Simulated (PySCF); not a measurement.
# HBr (hydrogen bromide): PBE0/cc-pVTZ

What is the vertical ionisation energy of HBr (hydrogen bromide) at PBE0/cc-pVTZ? The job is set up through a Python script.

The calculation is run with PySCF 2.14.0.

4 further runs of the same task are left out: 4 set aside as unsound or not needed. Runs told in other sessions of the task aren't counted.

**1. The structure to begin with**

HBr: 2 atoms, total charge 0, spin state singlet. SMILES: `Br`. The coordinates come from a GFN2-xTB relaxation.

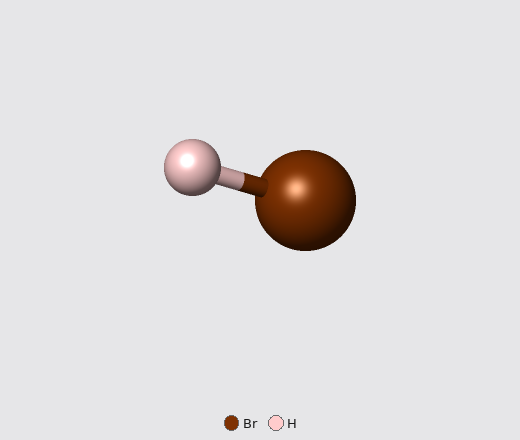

The structure, seen from a chosen angle (bromine brown, hydrogen pink).

**2. The energy at PBE0/cc-pVTZ**

run.py

```python
from pyscf import gto, dft

mol = gto.M(
    atom='Br -0.594900 0.214950 -0.300840; H 0.594900 -0.214950 0.300840',
    verbose=3,
    charge=0,
    max_memory=1860,
    basis='cc-pvtz',
)

calc0 = dft.RKS(mol, xc='pbe0')
calc0.conv_tol = 1e-10
calc0.grids.level = 5
calc0.kernel()
if not calc0.converged:
    calc0 = calc0.newton().run(calc0.mo_coeff, calc0.mo_occ)

etot = calc0.e_tot
print(f'total energy: {etot:.8f} hartree')
```

The run is started by

```console
$ OMP_NUM_THREADS=1 python run.py
```

What it wrote:

```text
converged SCF energy = -2574.50491854802
total energy: -2574.50491855 hartree
```

Wall time 1.6 s (1 thread of AMD EPYC 9R45 (Zen 5), shared host); peak memory 0.27 GiB.

**3. The doublet cation at the same level**

calc.py

```python
from pyscf import gto, dft

mol = gto.M(
    atom='''
Br    -1.124198     0.406197    -0.568505
H      1.124198    -0.406197     0.568505
''',
    spin=1,
    unit='bohr',
    charge=1,
    max_memory=1860,
    verbose=4,
    basis='cc-pvtz',
)

mf = dft.UKS(mol, xc='pbe0')
mf.grids.level = 5
mf.conv_tol = 1e-10
mf.kernel()
if not mf.converged:
    mf = mf.newton().run(mf.mo_coeff, mf.mo_occ)

e_final = mf.e_tot
print('Final energy', e_final)
```

The run is started by

```console
$ OMP_NUM_THREADS=1 python calc.py
```

What it wrote:

```text
PySCF version 2.14.0

[INPUT] num. atoms = 2
[INPUT] num. electrons = 35
[INPUT] charge = 1
[INPUT] spin (= nelec alpha-beta = 2S) = 1
[INPUT] symmetry False subgroup None
[INPUT] Mole.unit = bohr
[INPUT] Symbol           X                Y                Z      unit          X                Y                Z       unit  Magmom
[INPUT]  1 Br    -0.594899962162   0.214950195544  -0.300839890294 AA   -1.124198000000   0.406197000000  -0.568505000000 Bohr   0.0
[INPUT]  2 H      0.594899962162  -0.214950195544   0.300839890294 AA    1.124198000000  -0.406197000000   0.568505000000 Bohr   0.0

nuclear repulsion = 13.2211468360671
number of shells = 16
number of NR pGTOs = 127
number of NR cGTOs = 57
basis = cc-pvtz
ecp = {}

******** <class 'pyscf.dft.uks.UKS'> ********
method = UKS
initial guess = minao
damping factor = 0
level_shift factor = 0
DIIS = <class 'pyscf.scf.diis.CDIIS'>
diis_start_cycle = 1
diis_space = 8
diis_damp = 0
SCF conv_tol = 1e-10
SCF conv_tol_grad = None
SCF max_cycles = 50
direct_scf = True
direct_scf_tol = 1e-13
number electrons alpha = 18  beta = 17
XC library pyscf.dft.libxc version 7.0.0
    S. Lehtola, C. Steigemann, M. J.T. Oliveira, and M. A.L. Marques.,  SoftwareX 7, 1–5 (2018)
XC functionals = pbe0
radial grids:
    Treutler-Ahlrichs [JCP 102, 346 (1995); DOI:10.1063/1.469408] (M4) radial grids

becke partition: Becke, JCP 88, 2547 (1988); DOI:10.1063/1.454033
pruning grids: <function nwchem_prune>
grids dens level: 5
symmetrized grids: False
atomic radii adjust function: <function treutler_atomic_radii_adjust>
small_rho_cutoff = 0
Set gradient conv threshold to 1e-05
tot grids = 68280
init E= -2573.4428574008
[... the frontier-level lines of each cycle are left out ...]


cycle= 1 E= -2574.036297678  delta_E= -0.593  |g|= 0.282  |ddm|= 0.876
cycle= 2 E= -2574.06348451672  delta_E= -0.0272  |g|= 0.209  |ddm|= 0.366
cycle= 3 E= -2574.07330859915  delta_E= -0.00982  |g|= 0.0132  |ddm|= 0.113
cycle= 4 E= -2574.07339983043  delta_E= -9.12e-05  |g|= 0.00437  |ddm|= 0.0148
cycle= 5 E= -2574.07341024563  delta_E= -1.04e-05  |g|= 0.00196  |ddm|= 0.00445
cycle= 6 E= -2574.07341263411  delta_E= -2.39e-06  |g|= 0.0003  |ddm|= 0.0017
cycle= 7 E= -2574.07341272121  delta_E= -8.71e-08  |g|= 7.03e-05  |ddm|= 0.000381
cycle= 8 E= -2574.07341272882  delta_E= -7.62e-09  |g|= 1.95e-05  |ddm|= 0.000125
cycle= 9 E= -2574.07341272954  delta_E= -7.22e-10  |g|= 2.64e-06  |ddm|= 4.57e-05
cycle= 10 E= -2574.07341272955  delta_E= -1.09e-11  |g|= 4.65e-07  |ddm|= 6.44e-06
Extra cycle  E= -2574.07341272956  delta_E= -1.05e-11  |g|= 1.94e-07  |ddm|= 6.45e-07
converged SCF energy = -2574.07341272956  <S^2> = 0.75366094  2S+1 = 2.0036576
Final energy -2574.0734127295636
```

Wall time 2.3 s (1 thread of AMD EPYC 9R45 (Zen 5), shared host); peak memory 0.28 GiB.

**4. What came out**

At PBE0/cc-pVTZ:

| quantity | value |
| --- | --- |
| singlet HBr: total energy | -2574.50492 Eh |
| singlet HBr: dipole moment | 0.95 D |
| singlet HBr: HOMO energy | -8.77 eV |
| singlet HBr: LUMO energy | -0.08 eV |
| singlet HBr: HOMO–LUMO gap | 8.69 eV |
| doublet cation: total energy | -2574.07341 Eh |
| doublet cation: HOMO energy (highest over α and β) | -17.65 eV |
| doublet cation: LUMO energy (lowest over α and β) | -14.69 eV |
| doublet cation: ⟨S²⟩ | 0.754 |
| vertical ionisation energy (to the doublet cation) | 11.742 eV |

What this shows: Removing an electron at fixed nuclei costs 11.74 eV (1133 kJ/mol). −ε(HOMO) before ionisation, 8.77 eV, is 2.97 eV below this ionisation energy.
